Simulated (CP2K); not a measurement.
**HF/3-21G run of C2H4F2 (1,1-difluoroethane)**

Aim: the energy change on altering one bond length of C2H4F2 (1,1-difluoroethane) at HF/3-21G, from 2 runs. 

Program for the calculation: CP2K 2026.2.

1 further run of the same task is left out (set aside as unsound or not needed).

**What was measured.**

NIST CCCBDB quotes, for the gas: dipole moment 2.27 D.

The results are compared with them further down.

### 1 Starting point

The species is C2H4F2 (8 atoms), meant as a singlet with charge 0. SMILES: `CC(F)F`. The coordinates come from a PBE0-D4/def2-TZVP relaxation.

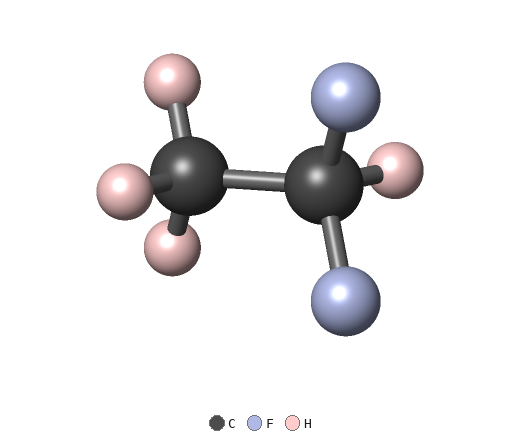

Viewed from a chosen angle; carbon dark grey, fluorine light blue, hydrogen pink.

### 2 The energy at HF/3-21G

Input file run.inp:

```
&FORCE_EVAL
  METHOD QS
  &DFT
    BASIS_SET_FILE_NAME ./3_21g.basis
    POTENTIAL_FILE_NAME POTENTIAL
    &QS
      METHOD GAPW
      EPS_DEFAULT 1.0E-10
    &END
    &MGRID
      CUTOFF 280
      REL_CUTOFF 50
      NGRIDS 4
    &END
    &POISSON
      PERIODIC NONE
      POISSON_SOLVER MULTIPOLE
    &END
    &SCF
      SCF_GUESS ATOMIC
      EPS_SCF 1.0E-07
      MAX_SCF 150
      ADDED_MOS 10
      &DIAGONALIZATION
        ALGORITHM STANDARD
      &END
      &MIXING
        METHOD DIRECT_P_MIXING
        ALPHA 0.4
      &END
    &END
    &XC
      &XC_FUNCTIONAL NONE
      &END
      &HF
        FRACTION 1
        &SCREENING
          EPS_SCHWARZ 1.0E-10
        &END
        &MEMORY
          MAX_MEMORY 1050
        &END
      &END
    &END
    &PRINT
      &MOMENTS
        PERIODIC F
        REFERENCE COM
        MAX_MOMENT 1
      &END
      &MO ON
        ENERGIES T
        OCCUPATION_NUMBERS T
        NDIGITS 6
        &EACH
          QS_SCF 0
        &END
        ADD_LAST NUMERIC
      &END
      &LOWDIN ON
      &END
      &HIRSHFELD OFF
      &END
      &MO_MOLDEN ON
        NDIGITS 8
      &END
    &END
  &END
  &SUBSYS
    &CELL
      ABC 9 9.4 9.3
      PERIODIC NONE
    &END
    &COORD
      SCALED T
      C    0.50173889   0.58553191   0.51487634
      C    0.49559444   0.42640426   0.51148925
      F    0.60420556   0.37053191   0.59614516
      F    0.52006111   0.37811702   0.37560753
      H    0.61041667   0.62109574   0.47738172
      H    0.48390556   0.62331915   0.62439247
      H    0.41570556   0.62946809   0.44527419
      H    0.38958333   0.38191489   0.54780108
    &END
    &KIND C
      BASIS_SET 3-21G
      POTENTIAL ALL
      LEBEDEV_GRID 194
      RADIAL_GRID 100
    &END
    &KIND F
      BASIS_SET 3-21G
      POTENTIAL ALL
      LEBEDEV_GRID 194
      RADIAL_GRID 100
    &END
    &KIND H
      BASIS_SET 3-21G
      POTENTIAL ALL
      LEBEDEV_GRID 194
      RADIAL_GRID 100
    &END
  &END
&END

&GLOBAL
  PROJECT run
  RUN_TYPE ENERGY
  PRINT_LEVEL MEDIUM
&END
```

Command:

```sh
$ OMP_NUM_THREADS=1 cp2k.psmp -i run.inp -o run.out
```

Standard output:

```text
CP2K| version string:                                       CP2K version 2026.2
[...]
 GLOBAL| Method name                                                        CP2K
[...]
 GLOBAL| Run type                                                         ENERGY
[...]
 DFT| Spin restricted Kohn-Sham (RKS) calculation                            RKS
 DFT| Multiplicity                                                             1
[...]
 DFT| Charge                                                                   0
[...]
 QS| Method:                                                                GAPW
[...]
 QS| Density cutoff [a.u.]:                                                140.0
[...]
 QS| Relative density cutoff [a.u.]:                                        25.0
[...]
                             - Atoms:                                          8
[...]
                             - Spherical basis functions:                     44
[...]
 Number of electrons:                                                         34
[...]
     1 P_Mix/Diag. 0.40E+00    0.5     0.67964827      -276.2594382741 -2.76E+02
[...]
    15 DIIS/Diag.  0.21E-06    0.2     0.00000008      -275.4436901435 -1.59E-12
  *** SCF run converged in    15 steps ***
[...]
  Overlap energy of the core charge distribution:               0.00000350131659
  Self energy of the core charge distribution:               -272.99416844317636
  Core Hamiltonian energy:                                    -20.81581948963057
  Hartree energy:                                              73.59542518438994
  Exchange-correlation energy:                                  0.00000000000000
  Hartree-Fock Exchange energy:                               -31.91473917014755
[...]
                     Mulliken Population Analysis
 #  Atom  Element  Kind  Atomic population                           Net charge
       1     C        1          6.692764                             -0.692764
       2     C        1          5.394425                              0.605575
       3     F        2          9.410765                             -0.410765
       4     F        2          9.410726                             -0.410726
       5     H        3          0.750581                              0.249419
       6     H        3          0.770582                              0.229418
       7     H        3          0.770535                              0.229465
       8     H        3          0.799622                              0.200378
 # Total charge                             34.000000                 -0.000000
[...]
  Dipole moment [Debye]
    X= -0.1711933E+01 Y=  0.1820070E+01 Z=  0.6953770E+00  Total=      2.5936301
 ENERGY| Total FORCE_EVAL ( QS ) energy [hartree]           -275.443690143528102
[...]
```

It took 4.2 s on 1 thread of Arm Neoverse V1, shared host; peak memory 0.44 GiB.

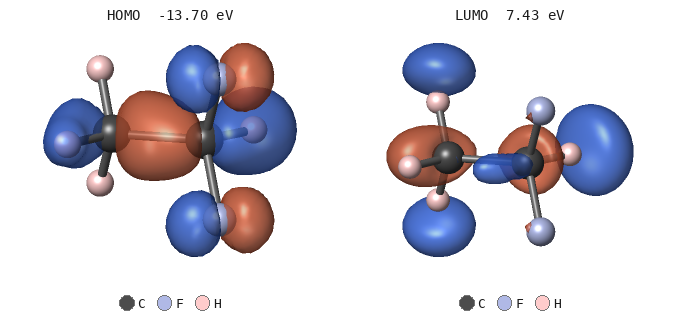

Frontier orbitals of this run, surfaces at ±0.2 Å^-3/2.

### 3 The distorted shape

Input file calc.inp:

```
&GLOBAL
    PROJECT_NAME calc
    RUN_TYPE ENERGY
    PRINT_LEVEL MEDIUM
&END GLOBAL

&FORCE_EVAL
    METHOD QUICKSTEP
    &DFT
        BASIS_SET_FILE_NAME ./3_21g.basis
        POTENTIAL_FILE_NAME POTENTIAL
        &QS
            METHOD GAPW
            EPS_DEFAULT 1.0E-10
        &END QS
        &MGRID
            CUTOFF 280
            REL_CUTOFF 50
            NGRIDS 4
        &END MGRID
        &POISSON
            PERIODIC NONE
            POISSON_SOLVER MULTIPOLE
        &END POISSON
        &SCF
            SCF_GUESS ATOMIC
            EPS_SCF 1.0E-07
            MAX_SCF 100
            ADDED_MOS 10
            &DIAGONALIZATION
                ALGORITHM STANDARD
            &END DIAGONALIZATION
            &MIXING
                METHOD DIRECT_P_MIXING
                ALPHA 0.4
            &END MIXING
        &END SCF
        &XC
            &XC_FUNCTIONAL NONE
            &END XC_FUNCTIONAL
            &HF
                FRACTION 1
                &SCREENING
                    EPS_SCHWARZ 1.0E-10
                &END SCREENING
                &MEMORY
                    MAX_MEMORY 1050
                &END MEMORY
            &END HF
        &END XC
        &PRINT
            &MOMENTS
                PERIODIC F
                REFERENCE COM
                MAX_MOMENT 1
            &END MOMENTS
            &MO ON
                ENERGIES T
                OCCUPATION_NUMBERS T
                NDIGITS 6
                &EACH
                    QS_SCF 0
                &END EACH
                ADD_LAST NUMERIC
            &END MO
            &LOWDIN ON
            &END LOWDIN
            &HIRSHFELD OFF
            &END HIRSHFELD
        &END PRINT
    &END DFT
    &SUBSYS
        &CELL
            ABC 9.5 9.5 9.3
            PERIODIC NONE
        &END CELL
        &COORD
            UNIT bohr
            C      0.9076525     1.8645588    -0.2750232
            C      0.8031506    -0.9620936    -0.3345496
            F      2.6503579    -1.9545777     1.1532318
            F      1.2192683    -1.8198403    -2.7225965
            H      2.7559936     2.4962942    -0.9339707
            H      0.6043514     2.5357895     1.6496629
            H     -0.5555625     2.6450156    -1.4982429
            H     -1.9012535    -2.1474848     0.6226648
        &END COORD
        &TOPOLOGY
            &CENTER_COORDINATES
            &END CENTER_COORDINATES
        &END TOPOLOGY
        &KIND C
            BASIS_SET 3-21G
            POTENTIAL ALL
            LEBEDEV_GRID 194
            RADIAL_GRID 100
        &END KIND
        &KIND F
            BASIS_SET 3-21G
            POTENTIAL ALL
            LEBEDEV_GRID 194
            RADIAL_GRID 100
        &END KIND
        &KIND H
            BASIS_SET 3-21G
            POTENTIAL ALL
            LEBEDEV_GRID 194
            RADIAL_GRID 100
        &END KIND
    &END SUBSYS
&END FORCE_EVAL
```

Command:

```sh
$ OMP_NUM_THREADS=1 cp2k.psmp calc.inp > calc.out
```

Standard output:

```text
CP2K| version string:                                       CP2K version 2026.2
[...]
 GLOBAL| Method name                                                        CP2K
[...]
 GLOBAL| Run type                                                         ENERGY
[...]
 DFT| Spin restricted Kohn-Sham (RKS) calculation                            RKS
 DFT| Multiplicity                                                             1
[...]
 DFT| Charge                                                                   0
[...]
 QS| Method:                                                                GAPW
[...]
 QS| Density cutoff [a.u.]:                                                140.0
[...]
 QS| Relative density cutoff [a.u.]:                                        25.0
[...]
                             - Atoms:                                          8
[...]
                             - Spherical basis functions:                     44
[...]
 Number of electrons:                                                         34
[...]
     1 P_Mix/Diag. 0.40E+00    0.5     0.66791025      -275.9531270531 -2.76E+02
[...]
    17 DIIS/Diag.  0.12E-06    0.2     0.00000002      -275.3578859812 -1.71E-13
  *** SCF run converged in    17 steps ***
[...]
  Overlap energy of the core charge distribution:               0.00000273224944
  Self energy of the core charge distribution:               -272.99416844317636
  Core Hamiltonian energy:                                    -21.25840649593376
  Hartree energy:                                              73.98475775278081
  Exchange-correlation energy:                                  0.00000000000000
  Hartree-Fock Exchange energy:                               -31.72998785627481
[...]
                     Mulliken Population Analysis
 #  Atom  Element  Kind  Atomic population                           Net charge
       1     C        1          6.692081                             -0.692081
       2     C        1          5.288156                              0.711844
       3     F        2          9.392827                             -0.392827
       4     F        2          9.392800                             -0.392800
       5     H        3          0.745461                              0.254539
       6     H        3          0.757654                              0.242346
       7     H        3          0.757761                              0.242239
       8     H        3          0.973259                              0.026741
 # Total charge                             34.000000                 -0.000000
[...]
  Dipole moment [Debye]
    X= -0.1060620E+01 Y=  0.2188532E+01 Z=  0.4684141E+00  Total=      2.4766912
 ENERGY| Total FORCE_EVAL ( QS ) energy [hartree]           -275.357885981244408
[...]
```

It took 4.5 s on 1 thread of Arm Neoverse V1, shared host; peak memory 0.44 GiB.

### 4 Results

At HF/3-21G:

| quantity | value |
| --- | --- |
| first shape: total energy | -275.44369 Eh |
| first shape: dipole moment | 2.59 D |
| first shape: HOMO energy | -13.70 eV |
| first shape: LUMO energy | 7.43 eV |
| first shape: HOMO–LUMO gap | 21.13 eV |
| distorted shape: total energy | -275.35789 Eh |
| distorted shape: dipole moment | 2.48 D |
| distorted shape: HOMO energy | -11.77 eV |
| distorted shape: LUMO energy | 3.90 eV |
| distorted shape: HOMO–LUMO gap | 15.67 eV |
| energy change with the C2–H8 bond stretched from 1.095 to 1.643 Å | 2.335 eV |

**Reading.** With the C2–H8 bond stretched from 1.095 to 1.643 Å the energy rises by 2.33 eV (54 kcal/mol). The first shape isn't relaxed at this level, so the change isn't measured from a minimum. Experiment gives 2.27 D for the dipole moment (NIST CCCBDB), so the computed value is 0.32 D (14 %) too high.
